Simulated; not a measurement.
## Elastic-constant calculation, with input and output: LaTl

- system: LaTl (Pm-3m, 2 atoms in the cell)
- method: DFT, PBEsol, PAW with the program's default frozen-core files, scalar-relativistic; elastic constants from stresses of strained cells, no spin polarisation

The structure derives from an entry of the Crystallography Open Database. It belongs to a series of runs on one base structure; here: under 10 GPa. Figures and captions count atoms from 1; the log counts them from 0 in places.

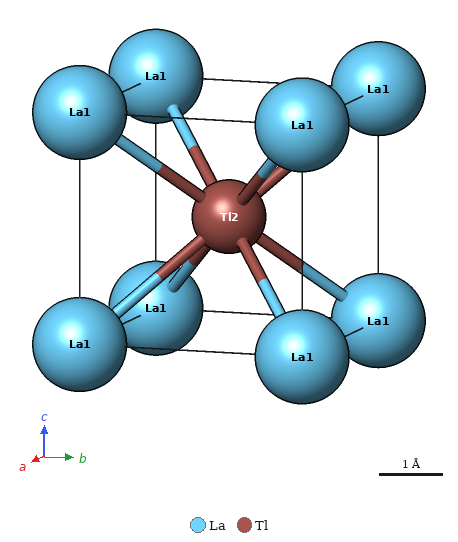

*The input geometry (ball-and-stick view of the cell of the calculation, seen slightly off an axis; atoms are numbered from 1 in the order of the input).*

## Summary

```json
{"quantity": "outcome", "value": "converged"}
{"quantity": "space group (tolerance 0.01 Å)", "value": "Pm-3m (221)"}
{"quantity": "electrons treated", "value": "24"}
{"quantity": "free energy", "value": "−17457.6874 eV"}
{"quantity": "Fermi energy", "value": "13.948 eV"}
{"quantity": "pressure", "value": "9.99 GPa"}
{"quantity": "largest force (length of the vector)", "value": "under 0.001 eV/Å"}
{"quantity": "hardware", "value": "1 thread of Arm Neoverse V1, 24 GiB of memory available, shared host"}
{"quantity": "wall time", "value": "64 s"}
{"quantity": "peak memory", "value": "0.52 GiB"}
```

Spin–orbit coupling is left out, which matters for Tl. The cell is under a pressure of 10.0 GPa at this level, so it is not at its equilibrium volume.

## Input file
```yaml
crystal:
  lattice:
    - [3.74382950584, 0.0, 0.0]
    - [0.0, 3.74382950584, 0.0]
    - [0.0, 0.0, 3.74382950584]
  atoms:
    - { symbol: La, position: [0.0, 0.0, 0.0] }
    - { symbol: Tl, position: [0.5, 0.5, 0.5] }
kpoints:
  mp_grid: { grid: [12, 12, 12] }
scf:
  occupations: { method: fermi_dirac, width: 0.1 }
hamiltonian:
  xc: pbesol
  pseudopotentials: { kind: paw }
elastic:
  mode: relaxed_ion
  stencil: two_point
  amplitude: 0.005
```

Command:
```bash
dft run input.yaml --threads 1 --pin off --max-ram 3072MiB --backend cpu --events-out ev --progress --plain --runs-dir out
```

## Log
```
Engine: dft, aarch64-unknown-linux-gnu
Pseudopotentials: kind: paw
Pseudopotential: La, paw, valence charge 11, recommended cutoff 420 eV (normal), La.paw
Pseudopotential: Tl, paw, valence charge 13, recommended cutoff 420 eV (normal), Tl.paw
Functional definition: PBEsol
  exchange = pbesol_x
  correlation = pbesol_c
Crystal: 2 atoms, lattice volume = 52.474 Å³
Basis set: ecut = 420 eV, 1021 PW (Γ), exchange–correlation on 54×54×54 points (8 copies of the dense FFT grid, shifted against one another)
Bands: 16, of which v1, the nominal top of the filled ones, is band 12 counted from 1 (11 counted from 0)
Symmetry: 48 space group operations
Space group: Pm-3m (ITA 221), of the structure as read, at distance tolerance 3.7e-5 Å
k-points: 84 of 1728
Non-local potential: La, projectors of the file, l = 0: 3, l = 1: 2, l = 2: 2, l = 3: 3
Non-local potential: Tl, projectors of the file, l = 0: 2, l = 1: 2, l = 2: 2, l = 3: 1
PAW form: soft (Blöchl's): semilocal exchange-correlation on the pseudo side does not see the compensation charge
PAW frozen core: La, regenerated for the run's functional, and the local potential with it (the file was generated under x = pbe(κ = 0.804, μ = 0.2195149727645171), c = pbe(β = 0.06672455060314922))
PAW frozen core: Tl, regenerated for the run's functional, and the local potential with it (the file was generated under x = pbe(κ = 0.804, μ = 0.2195149727645171), c = pbe(β = 0.06672455060314922))
PAW one-centre angular grid: La, 590 points (default); XC on 64 Gauss nodes
PAW one-centre angular grid: Tl, 590 points (default); XC on 64 Gauss nodes
Initial density: superposition of atomic densities (neutral atoms: chi_scale 0, normalization atom), corrected by the library's trained network
Initial wavefunctions: pseudopotential atomic-orbital guess
Functional: x = pbesol(κ = 0.804, μ = 0.12345679012345678), c = pbesol(β = 0.046)
SCF iter   1: F=—  HF=-17457.687725 eV  |F-HF|=—  |Δ(HF+E_count)|=         —  Δρ=2.67e-3  dr2=3.14e-3  ethr=1.77e-3  ⟨swp⟩=4.1  Hψ=5835  notcnv=0
preconditioner: auto → Kerker (q_TF=auto, 2.395 Å⁻¹)  [metal: Δε(μ)=0.033 eV  Ē_g=11.897 eV  σ=0.100 eV  W_gap=0.08  n_scr=18 (ndim 8)  ℏωp=24.0 eV  f_vac=0.000  D(μ)=1.50/eV (n_scr^D=6)]
SCF iter   2: F=—  HF=-17457.687498 eV  |F-HF|=—  |Δ(HF+E_count)|=   2.27e-4  Δρ=1.21e-3  dr2=6.29e-4  ethr=1.31e-5  ⟨swp⟩=2.1  Hψ=2967  notcnv=0
SCF iter   3: F=—  HF=-17457.687386 eV  |F-HF|=—  |Δ(HF+E_count)|=   1.12e-4  Δρ=2.48e-4  dr2=2.12e-5  ethr=2.62e-6  ⟨swp⟩=2.0  Hψ=2017  notcnv=0
SCF iter   4: F=—  HF=-17457.687395 eV  |F-HF|=—  |Δ(HF+E_count)|=   8.58e-6  Δρ=5.34e-5  dr2=1.08e-6  ethr=8.83e-8  ⟨swp⟩=3.0  Hψ=2435  notcnv=0
SCF iter   5: F=—  HF=-17457.687391 eV  |F-HF|=—  |Δ(HF+E_count)|=   3.90e-6  Δρ=8.35e-6  dr2=4.07e-8  ethr=4.51e-9  ⟨swp⟩=2.0  Hψ=2008  notcnv=0
SCF iter   6: F=—  HF=-17457.687391 eV  |F-HF|=—  |Δ(HF+E_count)|=   1.08e-8  Δρ=3.13e-6  dr2=4.15e-9  ethr=1.70e-10  ⟨swp⟩=2.0  Hψ=2364  notcnv=0
SCF iter   7: F=—  HF=-17457.687391 eV  |F-HF|=—  |Δ(HF+E_count)|=  2.76e-10  Δρ=6.59e-7  dr2=3.80e-10  ethr=1.73e-11  ⟨swp⟩=2.0  Hψ=1764  notcnv=0
SCF iter   8: F=—  HF=-17457.687391 eV  |F-HF|=—  |Δ(HF+E_count)|=  7.64e-11  Δρ=8.26e-8  dr2=3.86e-12  ethr=1.58e-12  ⟨swp⟩=2.0  Hψ=2018  notcnv=0
SCF iter   9: F=—  HF=-17457.687391 eV  |F-HF|=—  |Δ(HF+E_count)|=  3.64e-12  Δρ=1.80e-8  dr2=1.60e-13  ethr=1.61e-14 (applied; sched 1.00e-12)  ⟨swp⟩=2.7  Hψ=2377  notcnv=0
SCF iter  10: F=-17457.687391 eV  HF=-17457.687391 eV  |F-HF|=1.09e-11  |Δ(HF+E_count)|=    0.00e0  Δρ=3.00e-9  dr2=2.66e-15  ethr=1.00e-12  ⟨swp⟩=4.0  Hψ=4655  notcnv=0
SCF 1 converged in 10 iterations: F = -17457.687391 eV  dr2 = 2.66e-15
  greatest PAW one-centre occupation: 0.972 electrons in one spin orbital (limit 2), on the La atom at site 0 (counted from 0), in its partial waves of l = 0
Crystal: 2 atoms, lattice volume = 52.212 Å³
Symmetry: 16 space group operations
k-points: 196 of 1728
Initial density: handed on by an earlier stage of this run
Initial wavefunctions: those handed on with the density
iter 1 solved again at ethr=1.17e-6 eV; its pass at ethr=3.10e-3 eV (dr2=2.80e-4 eV) is discarded
SCF iter   1: F=—  HF=-17457.670729 eV  |F-HF|=—  |Δ(HF+E_count)|=         —  Δρ=4.48e-4  dr2=2.35e-4  ethr=1.17e-6  ⟨swp⟩=2.2  Hψ=24597  notcnv=0
preconditioner: auto → Kerker (q_TF=auto, 2.397 Å⁻¹)  [metal: Δε(μ)=0.013 eV  Ē_g=11.952 eV  σ=0.100 eV  W_gap=0.03  n_scr=18 (ndim 8)  ℏωp=24.1 eV  f_vac=0.000  D(μ)=1.49/eV (n_scr^D=6)]
SCF iter   2: F=—  HF=-17457.670674 eV  |F-HF|=—  |Δ(HF+E_count)|=   5.44e-5  Δρ=2.61e-4  dr2=8.14e-5  ethr=9.77e-7  ⟨swp⟩=1.7  Hψ=3853  notcnv=0
SCF iter   3: F=—  HF=-17457.670643 eV  |F-HF|=—  |Δ(HF+E_count)|=   3.15e-5  Δρ=4.93e-5  dr2=3.26e-6  ethr=3.39e-7  ⟨swp⟩=2.3  Hψ=4057  notcnv=0
SCF iter   4: F=—  HF=-17457.670644 eV  |F-HF|=—  |Δ(HF+E_count)|=   1.03e-6  Δρ=1.53e-5  dr2=1.25e-7  ethr=1.36e-8  ⟨swp⟩=2.2  Hψ=5100  notcnv=0
SCF iter   5: F=—  HF=-17457.670644 eV  |F-HF|=—  |Δ(HF+E_count)|=   2.42e-7  Δρ=2.66e-6  dr2=4.88e-9  ethr=5.19e-10  ⟨swp⟩=2.2  Hψ=4930  notcnv=0
SCF iter   6: F=—  HF=-17457.670644 eV  |F-HF|=—  |Δ(HF+E_count)|=  4.98e-10  Δρ=4.89e-7  dr2=1.92e-10  ethr=2.03e-11  ⟨swp⟩=2.1  Hψ=4025  notcnv=0
SCF iter   7: F=—  HF=-17457.670644 eV  |F-HF|=—  |Δ(HF+E_count)|=  3.64e-11  Δρ=1.12e-7  dr2=6.89e-12  ethr=8.02e-13 (applied; sched 1.00e-12)  ⟨swp⟩=2.6  Hψ=5171  notcnv=0
SCF iter   8: F=—  HF=-17457.670644 eV  |F-HF|=—  |Δ(HF+E_count)|=    0.00e0  Δρ=2.45e-8  dr2=3.32e-13  ethr=2.87e-14 (applied; sched 1.00e-12)  ⟨swp⟩=2.1  Hψ=4486  notcnv=0
SCF iter   9: F=-17457.670644 eV  HF=-17457.670644 eV  |F-HF|=1.09e-11  |Δ(HF+E_count)|=  3.64e-12  Δρ=5.42e-9  dr2=1.68e-14  ethr=1.00e-12  ⟨swp⟩=4.5  Hψ=11221  notcnv=0
SCF 2 converged in 9 iterations: F = -17457.670644 eV  dr2 = 1.68e-14
Crystal: 2 atoms, lattice volume = 52.737 Å³
iter 1 solved again at ethr=1.79e-10 eV; its pass at ethr=3.10e-3 eV (dr2=4.31e-8 eV) is discarded
SCF iter   1: F=—  HF=-17457.703358 eV  |F-HF|=—  |Δ(HF+E_count)|=         —  Δρ=9.18e-6  dr2=4.78e-8  ethr=1.79e-10  ⟨swp⟩=3.1  Hψ=25443  notcnv=0
preconditioner: auto → Kerker (q_TF=auto, 2.393 Å⁻¹)  [metal: Δε(μ)=0.025 eV  Ē_g=11.935 eV  σ=0.100 eV  W_gap=0.06  n_scr=18 (ndim 8)  ℏωp=24.0 eV  f_vac=0.000  D(μ)=1.50/eV (n_scr^D=6)]
SCF iter   2: F=—  HF=-17457.703359 eV  |F-HF|=—  |Δ(HF+E_count)|=   1.65e-6  Δρ=5.61e-6  dr2=2.14e-8  ethr=1.79e-10  ⟨swp⟩=1.4  Hψ=3720  notcnv=0
SCF iter   3: F=—  HF=-17457.703359 eV  |F-HF|=—  |Δ(HF+E_count)|=   3.61e-9  Δρ=7.79e-7  dr2=4.23e-10  ethr=8.93e-11  ⟨swp⟩=2.1  Hψ=3856  notcnv=0
SCF iter   4: F=—  HF=-17457.703359 eV  |F-HF|=—  |Δ(HF+E_count)|=  4.00e-11  Δρ=2.46e-7  dr2=3.25e-11  ethr=1.76e-12  ⟨swp⟩=2.2  Hψ=4642  notcnv=0
SCF iter   5: F=—  HF=-17457.703359 eV  |F-HF|=—  |Δ(HF+E_count)|=    0.00e0  Δρ=4.98e-8  dr2=1.18e-12  ethr=1.35e-13 (applied; sched 1.00e-12)  ⟨swp⟩=2.6  Hψ=5745  notcnv=0
SCF iter   6: F=-17457.703359 eV  HF=-17457.703359 eV  |F-HF|=3.64e-12  |Δ(HF+E_count)|=  3.64e-12  Δρ=9.80e-9  dr2=6.46e-14  ethr=1.00e-12  ⟨swp⟩=4.7  Hψ=11414  notcnv=0
SCF 3 converged in 6 iterations: F = -17457.703359 eV  dr2 = 6.46e-14
Symmetry: 8 space group operations
k-points: 301 of 1728
iter 1 solved again at ethr=1.40e-7 eV; its pass at ethr=3.10e-3 eV (dr2=3.36e-5 eV) is discarded
SCF iter   1: F=—  HF=-17457.687192 eV  |F-HF|=—  |Δ(HF+E_count)|=         —  Δρ=1.75e-4  dr2=1.12e-5  ethr=1.40e-7  ⟨swp⟩=2.2  Hψ=38308  notcnv=0
preconditioner: auto → Kerker (q_TF=auto, 2.395 Å⁻¹)  [metal: Δε(μ)=0.018 eV  Ē_g=11.947 eV  σ=0.100 eV  W_gap=0.05  n_scr=18 (ndim 8)  ℏωp=24.0 eV  f_vac=0.000  D(μ)=1.50/eV (n_scr^D=6)]
SCF iter   2: F=—  HF=-17457.687192 eV  |F-HF|=—  |Δ(HF+E_count)|=   1.84e-8  Δρ=1.11e-4  dr2=4.84e-6  ethr=4.67e-8  ⟨swp⟩=1.0  Hψ=4819  notcnv=0
SCF iter   3: F=—  HF=-17457.687190 eV  |F-HF|=—  |Δ(HF+E_count)|=   1.75e-6  Δρ=9.76e-6  dr2=3.33e-8  ethr=2.02e-8  ⟨swp⟩=1.1  Hψ=4841  notcnv=0
SCF iter   4: F=—  HF=-17457.687191 eV  |F-HF|=—  |Δ(HF+E_count)|=   1.29e-6  Δρ=2.13e-6  dr2=2.18e-9  ethr=1.39e-10  ⟨swp⟩=2.0  Hψ=8457  notcnv=0
SCF iter   5: F=—  HF=-17457.687191 eV  |F-HF|=—  |Δ(HF+E_count)|=  5.42e-10  Δρ=5.82e-7  dr2=1.08e-10  ethr=9.06e-12  ⟨swp⟩=2.2  Hψ=7443  notcnv=0
SCF iter   6: F=—  HF=-17457.687191 eV  |F-HF|=—  |Δ(HF+E_count)|=  2.18e-11  Δρ=1.12e-7  dr2=4.82e-12  ethr=4.51e-13 (applied; sched 1.00e-12)  ⟨swp⟩=2.4  Hψ=7748  notcnv=0
SCF iter   7: F=—  HF=-17457.687191 eV  |F-HF|=—  |Δ(HF+E_count)|=  7.28e-12  Δρ=2.23e-8  dr2=2.61e-13  ethr=2.01e-14 (applied; sched 1.00e-12)  ⟨swp⟩=2.0  Hψ=7554  notcnv=0
SCF iter   8: F=-17457.687191 eV  HF=-17457.687191 eV  |F-HF|=1.09e-11  |Δ(HF+E_count)|=  3.64e-12  Δρ=4.40e-9  dr2=8.41e-15  ethr=1.00e-12  ⟨swp⟩=4.7  Hψ=17264  notcnv=0
SCF 4 converged in 8 iterations: F = -17457.687191 eV  dr2 = 8.41e-15
iter 1 solved again at ethr=1.05e-10 eV; its pass at ethr=3.10e-3 eV (dr2=2.53e-8 eV) is discarded
SCF iter   1: F=—  HF=-17457.687191 eV  |F-HF|=—  |Δ(HF+E_count)|=         —  Δρ=6.45e-6  dr2=2.65e-8  ethr=1.05e-10  ⟨swp⟩=2.4  Hψ=37694  notcnv=0
preconditioner: auto → Kerker (q_TF=auto, 2.395 Å⁻¹)  [metal: Δε(μ)=0.018 eV  Ē_g=11.947 eV  σ=0.100 eV  W_gap=0.04  n_scr=18 (ndim 8)  ℏωp=24.0 eV  f_vac=0.000  D(μ)=1.50/eV (n_scr^D=6)]
SCF iter   2: F=—  HF=-17457.687191 eV  |F-HF|=—  |Δ(HF+E_count)|=   7.09e-7  Δρ=4.17e-6  dr2=1.15e-8  ethr=1.05e-10  ⟨swp⟩=2.4  Hψ=8466  notcnv=0
SCF iter   3: F=—  HF=-17457.687191 eV  |F-HF|=—  |Δ(HF+E_count)|=   2.35e-9  Δρ=5.80e-7  dr2=1.93e-10  ethr=4.80e-11  ⟨swp⟩=2.0  Hψ=5316  notcnv=0
SCF iter   4: F=—  HF=-17457.687191 eV  |F-HF|=—  |Δ(HF+E_count)|=    0.00e0  Δρ=1.58e-7  dr2=9.25e-12  ethr=8.02e-13 (applied; sched 1.00e-12)  ⟨swp⟩=2.7  Hψ=8298  notcnv=0
SCF iter   5: F=—  HF=-17457.687191 eV  |F-HF|=—  |Δ(HF+E_count)|=  3.64e-12  Δρ=3.07e-8  dr2=3.31e-13  ethr=3.85e-14 (applied; sched 1.00e-12)  ⟨swp⟩=2.1  Hψ=7679  notcnv=0
SCF iter   6: F=-17457.687191 eV  HF=-17457.687191 eV  |F-HF|=0.00e0  |Δ(HF+E_count)|=  3.64e-12  Δρ=7.07e-9  dr2=2.74e-14  ethr=1.00e-12  ⟨swp⟩=4.1  Hψ=17080  notcnv=0
SCF 5 converged in 6 iterations: F = -17457.687191 eV  dr2 = 2.74e-14
SCF converged after 10 iterations
Free energy (F): -17457.687391 eV
Harris-Foulkes:  -17457.687391 eV  (|F-HF|=1.09e-11)
Internal energy: -17457.635957 eV  (E = F + TS)
E sigma→0 (E₀):  -17457.661674 eV
Entropy (-TS):   -0.051433 eV (-25.717 meV/atom)
Fermi energy:    13.948195 eV
--- Per-component energies (eV) ---
  E_band       = 38.145041
  E_kinetic    = 533.298198
  E_local      = -1054.930665  (includes V_loc(G=0)·N_el)
  E_nonlocal   = 415.525111
  E_hartree    = 389.135607
  E_xc         = -369.990080
  E_vxc        = -293.495791  (∫ρ·V_xc dr)
  E_paw        = -15347.435844  (= ΣΔE_a)
  E_vpaw       = -340.523058  (= ΣTr[D̂ρ^β])
  E_aug_tail   = 0.000033  (compensation charges beyond the density's cutoff)
  E_ewald      = -2023.446091
  E_core_change = 0.207775  (= ΣΔE_core)
  E_smearing   = -0.051433  (= −TS)
  E_closure    = -0.000000  (closes the sum)
  Σ components = -17457.687391   (vs F -17457.687391, Δ=0.00e0)
--- Forces (eV/Å), atoms counted from 1 ---
  atom   1  La     0.00000000     0.00000000     0.00000000
  atom   2  Tl     0.00000000    -0.00000000     0.00000000
  max |Σ_I F_I| component: 2.91e-29 eV/Å
--- Stress (GPa, compression-positive) ---
        9.987010       0.000000      -0.000000
       -0.000000       9.987010       0.000000
       -0.000000       0.000000       9.987010
  P = ⅓ Tr σ = 9.9870 GPa (99.870 kbar)
--- Band table (eV; the first three rows and the last of 84) ---
  k-point 0: bands = ["-18.6601", "-2.0861", "-2.0861", "-2.0861", "2.2104", "2.2104", "2.4622", "2.4622", "2.4622", "5.3735", "13.5302", "13.5302", "15.6447", "15.6447", "15.6447", "15.9643"]
  k-point 1: bands = ["-18.6549", "-2.1656", "-2.0849", "-2.0849", "2.2137", "2.2367", "2.4636", "2.4673", "2.4673", "5.4986", "13.5383", "13.5576", "15.5255", "15.6030", "15.6030", "15.9520"]
  k-point 2: bands = ["-18.6406", "-2.3728", "-2.0815", "-2.0815", "2.2229", "2.3079", "2.4672", "2.4814", "2.4814", "5.8494", "13.4348", "13.5615", "15.3227", "15.4472", "15.4472", "15.9172"]
  k-point 83: bands = ["-18.4416", "-2.8103", "-2.8103", "-2.8103", "2.5926", "2.5926", "2.5926", "2.7276", "2.7276", "9.2525", "10.9470", "10.9470", "10.9470", "16.0399", "16.0399", "16.0399"]
--- Elastic constants: 2 strain directions × 2 members + reference (group order 48) ---
  dense FFT box of the reference and of every strained cell: 27×27×27
  strains applied: 11, 23; error gains: componentwise 1.00 (the most a stress slope's error grows in a printed constant), spectral 1.73 (1 for all six strains in a standard setting)
  C = ∂σ_k/∂η_j (tension-positive GPa; Voigt order 11 22 33 23 13 12):
        95.191     93.420     93.420     -0.000     -0.000     -0.000
        93.420     95.191     93.420     -0.000     -0.000     -0.000
        93.420     93.420     95.191     -0.000     -0.000     -0.000
        -0.000     -0.000     -0.000     43.896      0.000      0.000
         0.000      0.000     -0.000     -0.000     43.896      0.000
        -0.000      0.000      0.000      0.000      0.000     43.896
  reference stress σ⁰ (GPa):     -9.987     -9.987     -9.987     -0.000      0.000      0.000
  C* (energy form; C + prestress term) asymmetry max|C*_kj − C*_jk| = 4.263e-14 GPa — a small one proves nothing (zero by symmetry where the batch's group is 432, −43m or m−3m); a large one is finite-difference/SCF noise where every solve meets its electron count
  moduli (Voigt/Reuss/Hill, GPa): K = 94.01/94.01/94.01   G = 26.69/2.15/14.42   E = 41.16   ν = 0.427
  mechanically stable: yes (min eigenvalue of sym C = 1.77 GPa)
  strain η (Voigt 11):  stress-route row diagonal C_11 = 95.19 GPa, energy-path curvature d²(F+E_count+ΔE)/dδ²/Ω₀ = 95.20 GPa
         δ    σ_11 (GPa)             F (eV)   n_scf  n_hpsi   n_pw
    -5.000e-3     -10.4684      -17457.6706437       9   72086   1064   relax 0 steps, max|allowed force component| 9.47e-30 eV/Å
     5.000e-3      -9.5164      -17457.7033595       6   59494   1064   relax 0 steps, max|allowed force component| 6.90e-30 eV/Å
  strain η (Voigt 23):  stress-route row diagonal C_44 = 43.90 GPa, energy-path curvature d²(F+E_count+ΔE)/dδ²/Ω₀ = 48.88 GPa
         δ    σ_23 (GPa)             F (eV)   n_scf  n_hpsi   n_pw
    -5.000e-3      -0.2195      -17457.6871914       8  103498   1064   relax 0 steps, max|allowed force component| 1.23e-28 eV/Å
     5.000e-3       0.2195      -17457.6871914       6   91581   1064   relax 0 steps, max|allowed force component| 1.15e-28 eV/Å
```

## File elastic.tsv
```
# convention: tension-positive GPa; Voigt order 11 22 33 23 13 12; engineering shear strains; stresses and constants hold the Pulay correction, whose part of sigma0, of c and of each member's stress the lines and columns named pulay_correction_..._gpa give (of
# sigma0_gpa = -9.9870100951e0 -9.9870100951e0 -9.9870100951e0 -0.0000000000e0 9.2644447322e-17 0.0000000000e0
# pulay_correction_sigma0_gpa = -2.9085722165e-2 -2.9085722165e-2 -2.9085722165e-2 -0.0000000000e0 -0.0000000000e0 -2.8272841590e-21
# c_energy_asymmetry_gpa = 4.2632564146e-14
# group_order = 48
# error_gain_componentwise = 1.0000000000e0	error_gain_spectral = 1.7320508076e0
# k_voigt_gpa = 9.4010622603e1	k_reuss_gpa = 9.4010622603e1	k_hill_gpa = 9.4010622603e1
# g_voigt_gpa = 2.6691982323e1	g_reuss_gpa = 2.1490832636e0	g_hill_gpa = 1.4420532793e1
# youngs_gpa = 4.1157195457e1	poisson = 4.2703449476e-1
# min_eigenvalue_gpa = 1.7712984610e0	stable = true
# k	c_k1_gpa	c_k2_gpa	c_k3_gpa	c_k4_gpa	c_k5_gpa	c_k6_gpa	c_energy_k1_gpa	c_energy_k2_gpa	c_energy_k3_gpa	c_energy_k4_gpa	c_energy_k5_gpa	c_energy_k6_gpa	pulay_correction_c_k1_gpa	pulay_correction_c_k2_gpa	pulay_correction_c_k3_gpa	pulay_correction_c_k4_gpa	pu
```
